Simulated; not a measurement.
**Li3VO4 (Pmn2_1): the host for defect calculations**

Aim: the runs on the perfect crystal Li3VO4 (Pmn2_1) that a defect calculation needs first.

Main program and level: unnamed code; plane-wave PAW DFT, PBEsol; relaxation of the defect-free supercell from random displacements, a test of the host's stability.

### 1. Set-up

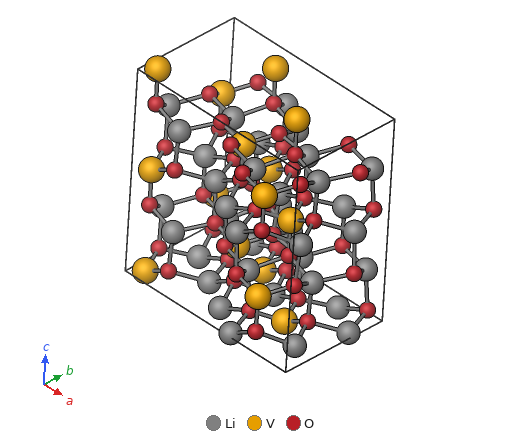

Start, viewed slightly off an axis; lithium grey, vanadium orange, oxygen red. Some periodic images of atoms are drawn too.

The cell holds 96 atoms: 36 Li, 12 V and 48 O. Its edges and angles: a = 13.690 Å, b = 8.299 Å, c = 9.843 Å, α = 90.0°, β = 90.0°, γ = 115.9°.

### 2. Defect free supercell relaxed from displaced atoms

The input displaces the atoms at random before the relaxation, so that it can leave a symmetric saddle if there is one.

pristine.rattled/input.yaml

```yaml
crystal:
  lattice:
    - [12.5720245946, 5.4179605232, 0.0]
    - [-6.2860122973, 5.4179605232, 0.0]
    - [0.0, 0.0, 9.8433156165]
  atoms:
    - { symbol: Li, position: [0.3051994477, 0.3629107746, 0.0050893986] }
    - { symbol: Li, position: [0.6385327811, 0.0295774412, 0.0050893986] }
    - { symbol: Li, position: [0.9718661144, 0.6962441079, 0.0050893986] }
    - { symbol: Li, position: [0.1948005523, 0.1370892254, 0.2550893986] }
    - { symbol: Li, position: [0.5281338856, 0.8037558921, 0.2550893986] }
    - { symbol: Li, position: [0.8614672189, 0.4704225588, 0.2550893986] }
    - { symbol: Li, position: [0.0264592995, 0.3054304782, 0.2550893986] }
    - { symbol: Li, position: [0.3597926328, 0.9720971449, 0.2550893986] }
    - { symbol: Li, position: [0.6931259662, 0.6387638115, 0.2550893986] }
    - { symbol: Li, position: [0.1402073672, 0.5279028551, 0.0050893986] }
    - { symbol: Li, position: [0.4735407005, 0.1945695218, 0.0050893986] }
    - { symbol: Li, position: [0.8068740338, 0.8612361885, 0.0050893986] }
    - { symbol: Li, position: [0.2221871974, 0.9443743948, 0.0053376935] }
    - { symbol: Li, position: [0.5555205307, 0.6110410615, 0.0053376935] }
    - { symbol: Li, position: [0.888853864, 0.2777077282, 0.0053376935] }
    - { symbol: Li, position: [0.2778128026, 0.5556256052, 0.2553376935] }
    - { symbol: Li, position: [0.611146136, 0.2222922718, 0.2553376935] }
    - { symbol: Li, position: [0.9444794693, 0.8889589385, 0.2553376935] }
    - { symbol: V, position: [0.056628012, 0.1132560241, 0.0005265956] }
    - { symbol: V, position: [0.3899613454, 0.7799226907, 0.0005265956] }
    - { symbol: V, position: [0.7232946787, 0.4465893574, 0.0005265956] }
    - { symbol: V, position: [0.1100386546, 0.7200773093, 0.2505265956] }
    - { symbol: V, position: [0.443371988, 0.3867439759, 0.2505265956] }
    - { symbol: V, position: [0.7767053213, 0.0534106426, 0.2505265956] }
    - { symbol: O, position: [0.1815644472, 0.1383156295, 0.0552525682] }
    - { symbol: O, position: [0.5148977805, 0.8049822962, 0.0552525682] }
    - { symbol: O, position: [0.8482311139, 0.4716489628, 0.0552525682] }
    - { symbol: O, position: [0.0575470597, 0.1150941196, 0.3268281289] }
    - { symbol: O, position: [0.3908803931, 0.7817607862, 0.3268281289] }
    - { symbol: O, position: [0.7242137264, 0.4484274529, 0.3268281289] }
[... 60 atom lines left out ...]
    - { symbol: O, position: [0.2896640353, 0.5793280705, 0.5545216484] }
    - { symbol: O, position: [0.6229973686, 0.2459947372, 0.5545216484] }
    - { symbol: O, position: [0.9563307019, 0.9126614039, 0.5545216484] }
    - { symbol: O, position: [0.1091196069, 0.7182392138, 0.5768281289] }
    - { symbol: O, position: [0.4424529403, 0.3849058804, 0.5768281289] }
    - { symbol: O, position: [0.7757862736, 0.0515725471, 0.5768281289] }
basis:
  ecutwfc: 420
  xc_grid: 2
hamiltonian:
  xc: pbesol
kpoints:
  mp_grid: { grid: [1, 1, 1] }
scf:
  occupations: { method: fermi_dirac, width: 0.01 }
  max_iter: 80
output:
  forces: true
relax:
  f_tol: 0.01
  max_steps: 120
  random_displacement: { amplitude: 0.08, seed: 57 }
checkpoint:
  write: "../pristine.rattled.run"
  compress: false
  write_wavefunctions: false
  write_every: 100000
```

Launch:

```console
> dft run input.yaml --threads 4 --pin off --max-ram 7536MiB --backend cpu --events-out ev --progress --plain --runs-dir out
```

Numbers of over 12 decimals in the logs are rounded to 6 here.

Log:

```text
[... repeated set-up lines and file paths are left out, and long positions are rounded to six places ...]
Engine: dft, aarch64-unknown-linux-gnu
Pseudopotentials: kind: paw
Pseudopotential: Li, paw, valence charge 3, recommended cutoff 420 eV (normal), Li.paw
Pseudopotential: V, paw, valence charge 13, recommended cutoff 420 eV (normal), V.paw
Pseudopotential: O, paw, valence charge 6, recommended cutoff 420 eV (normal), O.paw
Functional definition: PBEsol
  exchange = pbesol_x
  correlation = pbesol_c
Crystal: 96 atoms, lattice volume = 1005.712 Å³
Basis set: ecut = 420 eV, 19633 PW (Γ), exchange–correlation on 192×120×144 points (8 copies of the dense FFT grid, shifted against one another)
Bands: 372, of which v1, the nominal top of the filled ones, is band 276 counted from 1 (275 counted from 0)
Symmetry: 1 space group operations
k-points: 1
Non-local potential: Li, projectors of the file, l = 0: 3, l = 1: 2, l = 2: 1
Non-local potential: V, projectors of the file, l = 0: 3, l = 1: 2, l = 2: 3, l = 3: 1
Non-local potential: O, projectors of the file, l = 0: 2, l = 1: 2, l = 2: 1
PAW form: soft (Blöchl's): semilocal exchange-correlation on the pseudo side does not see the compensation charge
PAW frozen core: V, regenerated for the run's functional, and the local potential with it (the file was generated under x = pbe(κ = 0.804, μ = 0.219515), c = pbe(β = 0.066725))
PAW frozen core: O, regenerated for the run's functional, and the local potential with it (the file was generated under x = pbe(κ = 0.804, μ = 0.219515), c = pbe(β = 0.066725))
PAW one-centre angular grid: Li, 110 points (default); XC on 64 Gauss nodes
PAW one-centre angular grid: V, 590 points (default); XC on 64 Gauss nodes
PAW one-centre angular grid: O, 110 points (default); XC on 64 Gauss nodes
Initial density: superposition of atomic densities (neutral atoms: chi_scale 0, normalization atom), corrected by the library's trained network
Initial wavefunctions: pseudopotential atomic-orbital guess
Functional: x = pbesol(κ = 0.804, μ = 0.123457), c = pbesol(β = 0.046)
SCF iter   1: F=—  HF=-68955.519863 eV  |F-HF|=—  |Δ(HF+E_count)|=         —  Δρ=1.27e-2  dr2=1.35e0  ethr=1.77e-3  ⟨swp⟩=6.0  Hψ=1213  notcnv=0  defer=61
preconditioner: auto → Resta (q_TF=auto, 2.469 Å⁻¹)  ε∞=4.9  [insulator: Δε(μ)=3.384 eV  Ē_g=11.684 eV  σ=0.010 eV  W_gap=1.00  n_scr=264 (ndim 8)  ℏωp=22.9 eV  f_vac=0.043  D(μ)=0.00/eV (n_scr^D=0)  ε∞_Penn≈4.9]
SCF iter   2: F=—  HF=-68955.299623 eV  |F-HF|=—  |Δ(HF+E_count)|=   2.20e-1  Δρ=8.30e-3  dr2=7.53e-1  ethr=2.45e-4  ⟨swp⟩=2.0  Hψ=586  notcnv=0  defer=89
SCF iter   3: F=—  HF=-68955.211177 eV  |F-HF|=—  |Δ(HF+E_count)|=   8.84e-2  Δρ=3.05e-3  dr2=1.11e-1  ethr=1.36e-4  ⟨swp⟩=2.0  Hψ=434  notcnv=0  defer=89
SCF iter   4: F=—  HF=-68955.196704 eV  |F-HF|=—  |Δ(HF+E_count)|=   1.45e-2  Δρ=1.06e-3  dr2=1.41e-2  ethr=2.01e-5  ⟨swp⟩=3.0  Hψ=436  notcnv=0  defer=89
SCF iter   5: F=—  HF=-68955.196485 eV  |F-HF|=—  |Δ(HF+E_count)|=   2.20e-4  Δρ=8.84e-4  dr2=9.18e-3  ethr=2.55e-6  ⟨swp⟩=3.0  Hψ=441  notcnv=0  defer=89
SCF iter   6: F=—  HF=-68955.195729 eV  |F-HF|=—  |Δ(HF+E_count)|=   7.55e-4  Δρ=2.06e-4  dr2=5.32e-4  ethr=1.66e-6  ⟨swp⟩=4.0  Hψ=439  notcnv=0  defer=89
SCF iter   7: F=—  HF=-68955.197060 eV  |F-HF|=—  |Δ(HF+E_count)|=   1.33e-3  Δρ=1.26e-4  dr2=1.98e-4  ethr=9.63e-8  ⟨swp⟩=3.0  Hψ=684  notcnv=0  defer=89
SCF iter   8: F=—  HF=-68955.197112 eV  |F-HF|=—  |Δ(HF+E_count)|=   5.19e-5  Δρ=9.37e-5  dr2=1.01e-4  ethr=3.58e-8  ⟨swp⟩=2.0  Hψ=509  notcnv=0  defer=89
SCF iter   9: F=—  HF=-68955.197106 eV  |F-HF|=—  |Δ(HF+E_count)|=   5.62e-6  Δρ=2.78e-5  dr2=8.64e-6  ethr=1.84e-8  ⟨swp⟩=2.0  Hψ=479  notcnv=0  defer=89
SCF iter  10: F=—  HF=-68955.197109 eV  |F-HF|=—  |Δ(HF+E_count)|=   3.49e-6  Δρ=1.72e-5  dr2=4.00e-6  ethr=4.53e-10  ⟨swp⟩=3.0  Hψ=926  notcnv=0
SCF iter  11: F=—  HF=-68955.197111 eV  |F-HF|=—  |Δ(HF+E_count)|=   1.51e-6  Δρ=2.67e-5  dr2=8.31e-6  ethr=4.53e-10  ⟨swp⟩=3.0  Hψ=926  notcnv=0
SCF iter  12: F=-68955.197110 eV  HF=-68955.197110 eV  |F-HF|=5.45e-8  |Δ(HF+E_count)|=   9.87e-7  Δρ=4.03e-6  dr2=1.91e-7  ethr=4.53e-10  ⟨swp⟩=2.0  Hψ=933  notcnv=0
SCF 1 converged in 12 iterations: F = -68955.197110 eV  dr2 = 1.91e-7
  greatest PAW one-centre occupation: 1.000 electrons in one spin orbital (limit 2), on the Li atom at site 54 (counted from 0), in its partial waves of l = 0
relax step   1: F+E_penalty+E_count = -68955.19710992 eV  Δ(F+E_penalty+E_count) = +0.000e0 eV  max|allowed force component| = 7.226e0 eV/Å  Δτ_max = 0.0000 Å  (12 SCF iters, dr2 threshold 2.50e-6 eV, accepted)
[... the SCF cycles and remarks between the steps are left out from here to the last step ...]
relax step   2: F+E_penalty+E_count = -68958.73003241 eV  Δ(F+E_penalty+E_count) = -3.533e0 eV  max|allowed force component| = 2.995e0 eV/Å  Δτ_max = 0.0678 Å  (8 SCF iters, dr2 threshold 1.00e-4 eV, accepted)
relax step   3: F+E_penalty+E_count = -68959.97421643 eV  Δ(F+E_penalty+E_count) = -1.244e0 eV  max|allowed force component| = 7.893e-2 eV/Å  Δτ_max = 0.0822 Å  (8 SCF iters, dr2 threshold 1.00e-4 eV, accepted)
relax step   4: F+E_penalty+E_count = -68959.97137859 eV  Δ(F+E_penalty+E_count) = +2.838e-3 eV  max|allowed force component| = 1.065e-1 eV/Å  Δτ_max = 0.0276 Å  (9 SCF iters, dr2 threshold 3.89e-7 eV, rejected (line search))
relax step   5: F+E_penalty+E_count = -68959.98107060 eV  Δ(F+E_penalty+E_count) = -6.854e-3 eV  max|allowed force component| = 3.955e-2 eV/Å  Δτ_max = 0.0138 Å  (9 SCF iters, accepted)
SCF iter   1: F=—  HF=-68959.981049 eV  |F-HF|=—  |Δ(HF+E_count)|=         —  Δρ=3.99e-4  dr2=1.13e-3  ethr=6.02e-6  ⟨swp⟩=2.0  Hψ=624  notcnv=0  defer=72
SCF iter   2: F=—  HF=-68959.981049 eV  |F-HF|=—  |Δ(HF+E_count)|=   6.98e-7  Δρ=2.16e-4  dr2=2.68e-4  ethr=2.04e-7  ⟨swp⟩=2.0  Hψ=620  notcnv=0  defer=72
SCF iter   3: F=—  HF=-68959.981072 eV  |F-HF|=—  |Δ(HF+E_count)|=   2.35e-5  Δρ=1.19e-4  dr2=1.25e-4  ethr=4.85e-8  ⟨swp⟩=2.0  Hψ=464  notcnv=0  defer=72
SCF iter   4: F=—  HF=-68959.980975 eV  |F-HF|=—  |Δ(HF+E_count)|=   9.74e-5  Δρ=7.41e-5  dr2=6.42e-5  ethr=2.27e-8  ⟨swp⟩=2.0  Hψ=521  notcnv=0  defer=72
SCF iter   5: F=—  HF=-68959.981898 eV  |F-HF|=—  |Δ(HF+E_count)|=   9.23e-4  Δρ=1.88e-5  dr2=2.97e-6  ethr=1.16e-8  ⟨swp⟩=2.0  Hψ=564  notcnv=0  defer=72
SCF iter   6: F=—  HF=-68959.981898 eV  |F-HF|=—  |Δ(HF+E_count)|=   4.96e-7  Δρ=6.54e-6  dr2=4.08e-7  ethr=5.37e-10  ⟨swp⟩=2.0  Hψ=519  notcnv=0  defer=72
SCF iter   7: F=—  HF=-68959.981898 eV  |F-HF|=—  |Δ(HF+E_count)|=   1.24e-7  Δρ=4.65e-6  dr2=2.27e-7  ethr=1.81e-11  ⟨swp⟩=3.0  Hψ=916  notcnv=0
[...]
atom  22  V     -0.00180303     0.00256452    -0.00294129
  atom  23  V     -0.00587102    -0.00461668     0.00029076
  atom  24  V      0.00199585    -0.00105834     0.00236898
  atom  25  O     -0.00139518    -0.00015312    -0.00079043
  atom  26  O      0.00319470     0.00265920     0.00112443
  atom  27  O     -0.00439388    -0.00163878    -0.00169756
  atom  28  O     -0.00080704     0.00080387     0.00116263
  atom  29  O      0.00028133     0.00046421    -0.00215219
  atom  30  O      0.00041736    -0.00029380    -0.00083045
  atom  31  O     -0.00132299     0.00009393     0.00108260
  atom  32  O      0.00192278    -0.00081966    -0.00145741
  atom  33  O      0.00106022    -0.00133401     0.00032550
  atom  34  O      0.00476249     0.00211496    -0.00328825
  atom  35  O      0.00095221     0.00056338    -0.00079955
  atom  36  O     -0.00267912    -0.00327121     0.00028112
  atom  37  O      0.00156772     0.00022319     0.00134159
  atom  38  O      0.00141833     0.00117845     0.00168692
  atom  39  O     -0.00055587     0.00139885     0.00013112
  atom  40  O      0.00171901    -0.00057345    -0.00007307
[...]
atom  85  O      0.00066805     0.00021521    -0.00026097
  atom  86  O      0.00297427     0.00055855     0.00150416
  atom  87  O     -0.00035486    -0.00119046     0.00108527
  atom  88  O      0.00014135    -0.00209048    -0.00035562
  atom  89  O      0.00278139     0.00230437     0.00125188
  atom  90  O     -0.00222871    -0.00125920     0.00093010
  atom  91  O     -0.00103074     0.00033241     0.00147203
  atom  92  O     -0.00185197     0.00264411     0.00062773
  atom  93  O     -0.00216936    -0.00168622    -0.00002337
  atom  94  O     -0.00047751     0.00037936     0.00083529
  atom  95  O      0.00088817     0.00124734     0.00219467
  atom  96  O      0.00019707    -0.00062758     0.00041830
  max |Σ_I F_I| component: 1.06e-5 eV/Å
--- Relaxed structure (6 steps of the walk, 5 accepted, 0 SCFs on fresh bases) ---
  F+E_penalty+E_count = -68959.98189831 eV   max|allowed force component| = 8.385e-3 eV/Å
  atoms:
    - { symbol: Li, position: [0.304964, 0.363022, 0.005694] }
    - { symbol: Li, position: [0.638351, 0.029815, 0.005682] }
    - { symbol: Li, position: [0.971690, 0.696447, 0.005767] }
    - { symbol: Li, position: [0.194598, 0.136905, 0.255756] }
    - { symbol: Li, position: [0.527972, 0.803712, 0.255693] }
    - { symbol: Li, position: [0.861277, 0.470355, 0.255655] }
    - { symbol: Li, position: [0.026312, 0.305455, 0.255715] }
    - { symbol: Li, position: [0.359694, 0.972182, 0.255686] }
    - { symbol: Li, position: [0.692992, 0.638884, 0.255631] }
    - { symbol: Li, position: [0.139983, 0.527897, 0.005721] }
    - { symbol: Li, position: [0.473276, 0.194555, 0.005653] }
    - { symbol: Li, position: [0.806599, 0.861318, 0.005648] }
    - { symbol: Li, position: [0.222029, 0.944221, 0.005708] }
    - { symbol: Li, position: [0.555336, 0.610834, 0.005673] }
    - { symbol: Li, position: [0.888666, 0.277608, 0.005655] }
    - { symbol: Li, position: [0.277650, 0.555825, 0.255689] }
    - { symbol: Li, position: [0.610971, 0.222598, 0.255594] }
    - { symbol: Li, position: [0.944249, 0.889170, 0.255683] }
    - { symbol: V, position: [0.056377, 0.113444, 0.001110] }
    - { symbol: V, position: [0.389755, 0.780117, 0.001052] }
    - { symbol: V, position: [0.723064, 0.446817, 0.001025] }
    - { symbol: V, position: [0.109925, 0.719931, 0.251128] }
    - { symbol: V, position: [0.443212, 0.386602, 0.251099] }
    - { symbol: V, position: [0.776570, 0.053392, 0.251040] }
    - { symbol: O, position: [0.181255, 0.138204, 0.055977] }
    - { symbol: O, position: [0.514625, 0.804910, 0.055915] }
    - { symbol: O, position: [0.847937, 0.471579, 0.055935] }
    - { symbol: O, position: [0.057231, 0.114961, 0.327486] }
    - { symbol: O, position: [0.390618, 0.781738, 0.327548] }
    - { symbol: O, position: [0.723933, 0.448454, 0.327470] }
    - { symbol: O, position: [0.031375, 0.288375, 0.055656] }
    - { symbol: O, position: [0.364735, 0.955028, 0.055648] }
    - { symbol: O, position: [0.698049, 0.621740, 0.055593] }
    - { symbol: O, position: [0.318322, 0.361787, 0.306008] }
    - { symbol: O, position: [0.651681, 0.028595, 0.305888] }
    - { symbol: O, position: [0.985050, 0.695181, 0.305958] }
    - { symbol: O, position: [0.134920, 0.544993, 0.305672] }
    - { symbol: O, position: [0.468257, 0.211710, 0.305635] }
    - { symbol: O, position: [0.801544, 0.878431, 0.305603] }
    - { symbol: O, position: [0.210146, 0.920561, 0.305206] }
    - { symbol: O, position: [0.543427, 0.587265, 0.305103] }
    - { symbol: O, position: [0.876811, 0.253993, 0.305130] }
    - { symbol: O, position: [0.289527, 0.579503, 0.055157] }
    - { symbol: O, position: [0.622819, 0.246212, 0.055050] }
    - { symbol: O, position: [0.956139, 0.912834, 0.055178] }
    - { symbol: O, position: [0.109051, 0.718353, 0.077547] }
    - { symbol: O, position: [0.442300, 0.384918, 0.077527] }
    - { symbol: O, position: [0.775724, 0.051806, 0.077460] }
    - { symbol: Li, position: [0.304970, 0.363076, 0.505713] }
    - { symbol: Li, position: [0.638302, 0.029821, 0.505640] }
    - { symbol: Li, position: [0.971660, 0.696438, 0.505679] }
    - { symbol: Li, position: [0.194596, 0.136985, 0.755729] }
    - { symbol: Li, position: [0.528006, 0.803699, 0.755731] }
    - { symbol: Li, position: [0.861289, 0.470387, 0.755669] }
    - { symbol: Li, position: [0.026332, 0.305529, 0.755735] }
    - { symbol: Li, position: [0.359702, 0.972183, 0.755720] }
    - { symbol: Li, position: [0.693024, 0.638917, 0.755636] }
    - { symbol: Li, position: [0.139956, 0.527896, 0.505744] }
    - { symbol: Li, position: [0.473298, 0.194581, 0.505678] }
    - { symbol: Li, position: [0.806556, 0.861301, 0.505655] }
    - { symbol: Li, position: [0.221975, 0.944160, 0.505738] }
    - { symbol: Li, position: [0.555296, 0.610878, 0.505679] }
    - { symbol: Li, position: [0.888653, 0.277637, 0.505696] }
    - { symbol: Li, position: [0.277653, 0.555862, 0.755739] }
    - { symbol: Li, position: [0.610979, 0.222619, 0.755645] }
    - { symbol: Li, position: [0.944267, 0.889210, 0.755707] }
    - { symbol: V, position: [0.056344, 0.113381, 0.501077] }
    - { symbol: V, position: [0.389720, 0.780153, 0.501129] }
    - { symbol: V, position: [0.723028, 0.446854, 0.501053] }
    - { symbol: V, position: [0.109895, 0.719984, 0.751112] }
    - { symbol: V, position: [0.443237, 0.386625, 0.751048] }
    - { symbol: V, position: [0.776561, 0.053382, 0.751031] }
    - { symbol: O, position: [0.181211, 0.138133, 0.555961] }
    - { symbol: O, position: [0.514594, 0.804921, 0.555999] }
    - { symbol: O, position: [0.847915, 0.471679, 0.555935] }
    - { symbol: O, position: [0.057248, 0.115070, 0.827532] }
    - { symbol: O, position: [0.390638, 0.781739, 0.827473] }
    - { symbol: O, position: [0.723968, 0.448479, 0.827441] }
    - { symbol: O, position: [0.031374, 0.288334, 0.555631] }
    - { symbol: O, position: [0.364720, 0.955088, 0.555668] }
    - { symbol: O, position: [0.697999, 0.621779, 0.555571] }
    - { symbol: O, position: [0.318352, 0.361815, 0.805956] }
    - { symbol: O, position: [0.651690, 0.028582, 0.805928] }
    - { symbol: O, position: [0.985034, 0.695210, 0.806022] }
    - { symbol: O, position: [0.134919, 0.545077, 0.805685] }
    - { symbol: O, position: [0.468253, 0.211725, 0.805613] }
    - { symbol: O, position: [0.801580, 0.878466, 0.805584] }
    - { symbol: O, position: [0.210148, 0.920611, 0.805160] }
    - { symbol: O, position: [0.543448, 0.587250, 0.805122] }
    - { symbol: O, position: [0.876819, 0.253983, 0.805093] }
    - { symbol: O, position: [0.289494, 0.579512, 0.555182] }
    - { symbol: O, position: [0.622822, 0.246198, 0.555120] }
    - { symbol: O, position: [0.956111, 0.912783, 0.555170] }
    - { symbol: O, position: [0.108979, 0.718309, 0.577525] }
    - { symbol: O, position: [0.442320, 0.385000, 0.577461] }
    - { symbol: O, position: [0.775656, 0.051786, 0.577447] }
[key lines of the parts left out:]
SCF converged after 8 iterations
Free energy (F): -68959.981898 eV
Fermi energy:    5.108077 eV
```

The job ended after 1.9 min (4 threads of Arm Neoverse N1, shared host; peak memory 1.4 GiB).

Step by step:

```tsv
step	energy less that of the first step (eV)	largest force component (eV/Å)
1	0.0000	7.2258
2	-3.5329	2.9948
3	-4.7771	0.0789
4	-4.7743	0.1065
5	-4.7840	0.0395
6	-4.7848	0.0084
```

Relaxation step 4 was tried and not accepted.

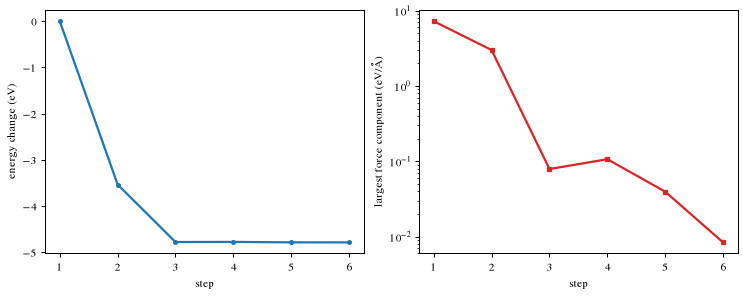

Energy and largest force along the relaxation.

The relaxation ends 50 meV an atom lower than the displaced start, with a largest force component of 0.0084 eV/Å.

### 3. What came out

```json
{
  "symmetric supercell less the displaced and relaxed one": "0.000 eV"
}
```

**Reading.** The energy fell by 4.785 eV from the randomly displaced start; the atoms end within 0.005 Å of the sites as typed, once the mean shift is taken out. The displaced cell ends within 0.01 eV of the symmetric one, so no lower structure shows in this supercell. All at zero temperature.

[Logs are printed without paths, hosts, clocks, repeated set-up lines and the standing remarks that a program may print on its own settings, such as how far it seeks lower states.]

[Hosts, paths, dates, database ids (printed as entryN), source tags and the programs' standing remarks are cut or masked in the printed files.]

[Runs of the host that timed out are not shown.]

[For some hosts the program warned that the k-mesh of the response run may be too coarse for force constants and the static dielectric constant; such warnings are not always shown.]
